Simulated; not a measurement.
# Li₃Ga₂: single-point calculation

System: Li₃Ga₂ (R-3m, 5 atoms in the cell).
Method: DFT r2SCAN, scalar-relativistic, plane waves, PAW, no spin polarisation.

The structure derives from an entry of the Crystallography Open Database. It belongs to a series of runs on one base structure; here: the database's cell and atoms. Figures and captions count atoms from 1; the log counts them from 0 in places.

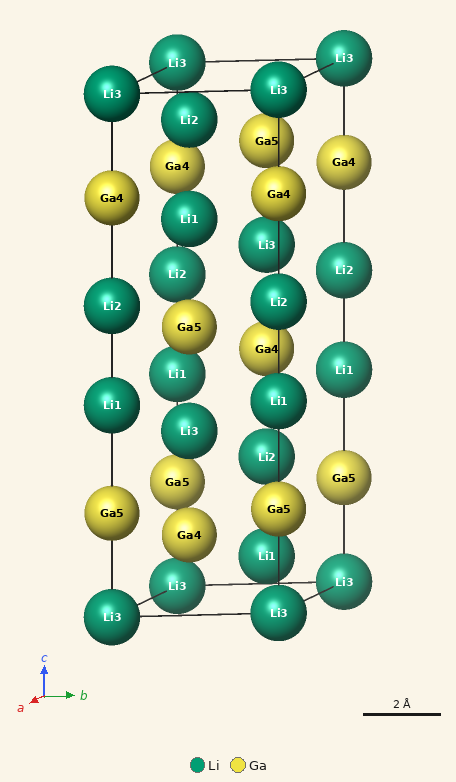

*The structure (spheres-only view of the cell 3 times as large as that of the calculation, set on its symmetry axes, seen slightly off an axis; atoms are numbered from 1 in the order of the input). An atom can appear more than once, as a periodic image.*

**The input**
```yaml
crystal:
  lattice:
    - [2.1834993638, 1.2606439455, 4.632]
    - [-2.1834993638, 1.2606439455, 4.632]
    - [0.0, -2.521287891, 4.632]
  atoms:
    - { symbol: Li, position: [0.405, 0.405, 0.405] }
    - { symbol: Li, position: [0.595, 0.595, 0.595] }
    - { symbol: Li, position: [0.0, 0.0, 0.0] }
    - { symbol: Ga, position: [0.8013, 0.8013, 0.8013] }
    - { symbol: Ga, position: [0.1987, 0.1987, 0.1987] }
basis:
  ecutwfc: 500
kpoints:
  mp_grid: { grid: [12, 12, 12] }
hamiltonian:
  xc: r2scan
scf:
  occupations: { method: gaussian, width: 0.1 }
output:
  forces: true
  stress: true
  eigenvalues: true
  populations: true
```

Run on 1 thread of Arm Neoverse V1, 24 GiB of memory available, shared host.

Launch command:
```bash
dft run input.yaml --threads 1 --pin off --max-ram 2560MiB --backend cpu --events-out ev --progress --plain --runs-dir out
```

**Output**
```
Engine: dft, aarch64-unknown-linux-gnu
Pseudopotentials: kind: paw
Pseudopotential: Li, paw, valence charge 3, recommended cutoff 500 eV (meta_gga), Li.paw
Pseudopotential: Ga, paw, valence charge 13, recommended cutoff 500 eV (meta_gga), Ga.paw
Functional definition: r2SCAN
  parameter k0 = 0.174
  parameter k1 = 0.065
  parameter a1 = 4.9479
  exchange = r2scan_x(k0 = k0, k1 = k1, a1 = a1)
  correlation = r2scan_c
Crystal: 5 atoms, lattice volume = 76.501 Å³
Basis set: ecut = 500 eV, 1937 PW (Γ), exchange–correlation on 160×160×160 points (64 copies of the dense FFT grid, shifted against one another)
Bands: 23, of which v1, the nominal top of the filled ones, is band 18 counted from 1 (17 counted from 0)
Symmetry: 12 space group operations
Space group: R-3m (ITA 166), of the structure as read, at distance tolerance 4.2e-5 Å
k-points: 189 of 1728
Non-local potential: Li, projectors of the file, l = 0: 3, l = 1: 2, l = 2: 1
Non-local potential: Ga, projectors of the file, l = 0: 2, l = 1: 2, l = 2: 3, l = 3: 1
PAW form: soft (Blöchl's): semilocal exchange-correlation on the pseudo side does not see the compensation charge
PAW frozen core: Ga, regenerated for the run's functional (the file was generated under x = pbe(κ = 0.804, μ = 0.2195149727645171), c = pbe(β = 0.06672455060314922))
PAW one-centre angular grid: Li, 302 points (default); XC on 327 of its mesh's 2665 points in the sphere
PAW one-centre angular grid: Ga, 590 points (default); XC on 160 Gauss nodes
Initial density: superposition of atomic densities (neutral atoms: chi_scale 0, normalization atom), corrected by the library's trained network
Initial wavefunctions: pseudopotential atomic-orbital guess
Functional: x = r2scan, c = r2scan; τ floored in thin density (d = 2e-4 eV/Å³)
SCF iter   1: F=—  HF=-8197.674103 eV  |F-HF|=—  |Δ(HF+E_count)|=         —  Δρ=7.39e-3  dr2=3.62e-2  dr2_τ=5.43e-3  ethr=1.77e-3  ⟨swp⟩=5.5  Hψ=18333  notcnv=0
preconditioner: auto → Kerker (q_TF=auto, 2.395 Å⁻¹)  [metal: Δε(μ)=0.026 eV  Ē_g=15.782 eV  σ=0.100 eV  W_gap=0.15  n_scr=14 (ndim 8)  ℏωp=22.9 eV  f_vac=0.000  D(μ)=0.69/eV (n_scr^D=0)]
SCF iter   2: F=—  HF=-8197.703183 eV  |F-HF|=—  |Δ(HF+E_count)|=   2.91e-2  Δρ=2.45e-3  dr2=9.70e-3  dr2_τ=8.10e-5  ethr=1.03e-4  ⟨swp⟩=2.0  Hψ=9984  notcnv=0  defer=222
SCF iter   3: F=—  HF=-8197.702836 eV  |F-HF|=—  |Δ(HF+E_count)|=   3.47e-4  Δρ=2.01e-3  dr2=6.33e-3  dr2_τ=2.16e-5  ethr=2.77e-5  ⟨swp⟩=2.0  Hψ=6678  notcnv=0  defer=222
SCF iter   4: F=—  HF=-8197.702108 eV  |F-HF|=—  |Δ(HF+E_count)|=   7.28e-4  Δρ=5.21e-4  dr2=3.76e-4  dr2_τ=1.39e-6  ethr=1.81e-5  ⟨swp⟩=2.0  Hψ=4959  notcnv=0  defer=222
SCF iter   5: F=—  HF=-8197.702130 eV  |F-HF|=—  |Δ(HF+E_count)|=   2.18e-5  Δρ=1.37e-4  dr2=3.27e-5  dr2_τ=1.64e-7  ethr=1.07e-6  ⟨swp⟩=2.6  Hψ=6440  notcnv=0  defer=222
SCF iter   6: F=—  HF=-8197.702138 eV  |F-HF|=—  |Δ(HF+E_count)|=   8.22e-6  Δρ=5.08e-5  dr2=2.91e-6  dr2_τ=1.50e-8  ethr=9.34e-8  ⟨swp⟩=2.0  Hψ=4970  notcnv=0  defer=222
SCF iter   7: F=—  HF=-8197.702140 eV  |F-HF|=—  |Δ(HF+E_count)|=   1.86e-6  Δρ=1.57e-5  dr2=3.38e-7  dr2_τ=1.24e-9  ethr=8.32e-9  ⟨swp⟩=3.0  Hψ=7480  notcnv=0  defer=222
SCF iter   8: F=-8197.702140 eV  HF=-8197.702140 eV  |F-HF|=1.12e-8  |Δ(HF+E_count)|=   1.14e-7  Δρ=4.15e-6  dr2=2.67e-8  dr2_τ=1.14e-10  ethr=2.86e-10  ⟨swp⟩=8.1  Hψ=19680  notcnv=0
SCF 1 converged in 8 iterations: F = -8197.702140 eV  dr2 = 2.67e-8
  greatest PAW one-centre occupation: 0.999 electrons in one spin orbital (limit 2), on the Li atom at site 2 (counted from 0), in its partial waves of l = 0
```

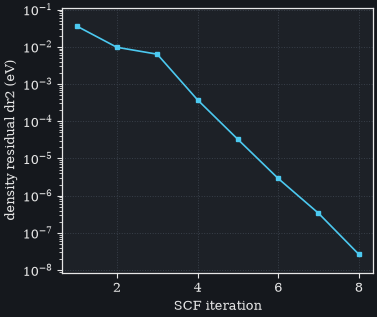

*Convergence of the self-consistent field: density residual dr2 against the SCF iteration.*

The residual falls at every step.

```
SCF converged after 8 iterations
Free energy (F): -8197.702140 eV
Harris-Foulkes:  -8197.702140 eV  (|F-HF|=1.12e-8)
Internal energy: -8197.698411 eV  (E = F + TS)
E sigma→0 (E₀):  -8197.700275 eV
Entropy (-TS):   -0.003729 eV (-0.746 meV/atom)
Fermi energy:    6.110737 eV
--- Per-component energies (eV) ---
  E_band       = -410.079056
  E_kinetic    = 296.749692
  E_local      = -4653.624429  (includes V_loc(G=0)·N_el)
  E_nonlocal   = 748.968248
  E_hartree    = 2121.173778
  E_xc         = -156.654428
  E_vxc        = -165.169658  (∫ρ·V_xc dr)
  E_paw        = -4068.055838  (= ΣΔE_a)
  E_vpaw       = -888.810836  (= ΣTr[D̂ρ^β])
  E_aug_tail   = -0.000389  (compensation charges beyond the density's cutoff)
  E_vtau       = 9.464536  (kinetic-family band-sum trace: ∫τ·v_τ [+ j·A + Jᵃ·Aᵃ] dr)
  E_ewald      = -2484.948905
  E_core_change = -1.306140  (= ΣΔE_core)
  E_smearing   = -0.003729  (= −TS)
  E_closure    = -0.000000  (closes the sum)
  Σ components = -8197.702140   (vs F -8197.702140, Δ=0.00e0)
--- Forces (eV/Å), atoms counted from 1 ---
  atom   1  Li    -0.00000000    -0.00000000    -0.04605002
  atom   2  Li    -0.00000000     0.00000000     0.04605002
  atom   3  Li    -0.00000000     0.00000000     0.00000000
  atom   4  Ga     0.00000000     0.00000000     0.01118509
  atom   5  Ga    -0.00000000    -0.00000000    -0.01118509
  max |Σ_I F_I| component: 2.31e-17 eV/Å
--- Stress (GPa, compression-positive) ---
       -1.236413       0.000000       0.000000
       -0.000000      -1.236413      -0.000000
        0.000000      -0.000000      -0.848981
  P = ⅓ Tr σ = -1.1073 GPa (-11.073 kbar)
--- Band table (eV; the first three rows and the last of 189) ---
  k-point 0: bands = ["-41.9999", "-41.7578", "-41.7399", "-9.1125", "-9.1125", "-9.0538", "-9.0538", "-8.9719", "-8.9524", "-8.8283", "-8.8283", "-8.8225", "-8.8225", "-3.4005", "3.8034", "5.3011", "6.6662", "6.6662", "7.5385", "8.7474", "8.7474", "11.0055", "11.0055"]
  k-point 1: bands = ["-41.9997", "-41.7578", "-41.7400", "-9.1160", "-9.1152", "-9.0496", "-9.0463", "-8.9740", "-8.9503", "-8.8415", "-8.8399", "-8.8120", "-8.8114", "-3.3316", "3.7046", "5.3845", "5.7525", "6.4157", "8.0244", "9.1116", "9.1778", "10.3037", "10.4807"]
  k-point 2: bands = ["-41.9993", "-41.7579", "-41.7403", "-9.1219", "-9.1192", "-9.0421", "-9.0290", "-8.9813", "-8.9428", "-8.8581", "-8.8508", "-8.8039", "-8.8008", "-3.1255", "3.2917", "4.6743", "5.7743", "5.9482", "7.9741", "9.2871", "9.4131", "10.1954", "10.7065"]
  k-point 188: bands = ["-41.9997", "-41.7542", "-41.7437", "-9.1097", "-9.1097", "-9.0513", "-9.0513", "-8.9679", "-8.9524", "-8.8279", "-8.8279", "-8.8269", "-8.8269", "-3.0281", "1.0870", "6.5518", "6.5518", "7.7112", "7.8397", "7.8397", "10.3930", "12.1109", "12.1109"]
--- Löwdin populations: 5 sites ---
  site symbol       q [e]
     0     Li      2.3148
     1     Li      2.3148
     2     Li      2.2934
     3     Ga     13.9407
     4     Ga     13.9407
  spilling = 0.005587 (of n_electrons = 35.000000)
```

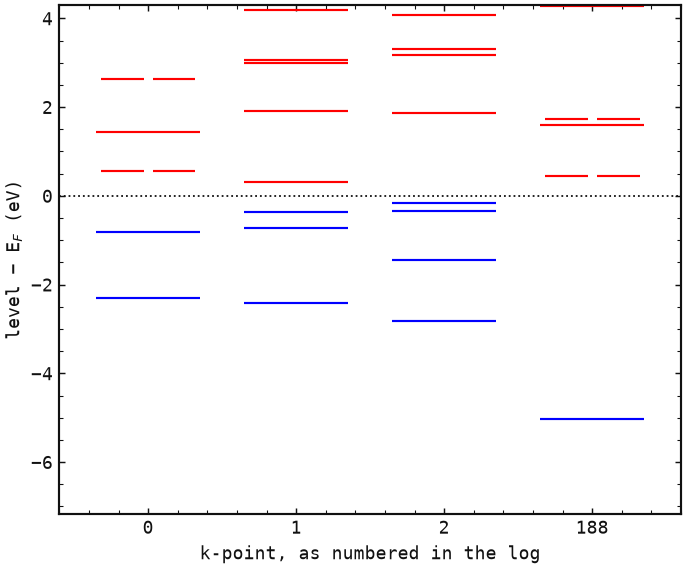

*Kohn–Sham levels near the Fermi level (dotted) at the few k-points that the log prints; levels within 0.02 eV of each other stand side by side.*

The system is metallic on the full mesh.

**Results in brief**

| quantity | value |
| --- | --- |
| outcome | converged |
| space group (tolerance 0.01 Å) | R-3m (166) |
| electrons treated | 35 |
| free energy | −8197.7021 eV |
| Fermi energy | 6.111 eV |
| gap on the k-point mesh | none (metallic) |
| pressure | −1.11 GPa |
| largest force (length of the vector) | 0.046 eV/Å |
| wall time | 62 s |
| peak memory | 0.84 GiB |
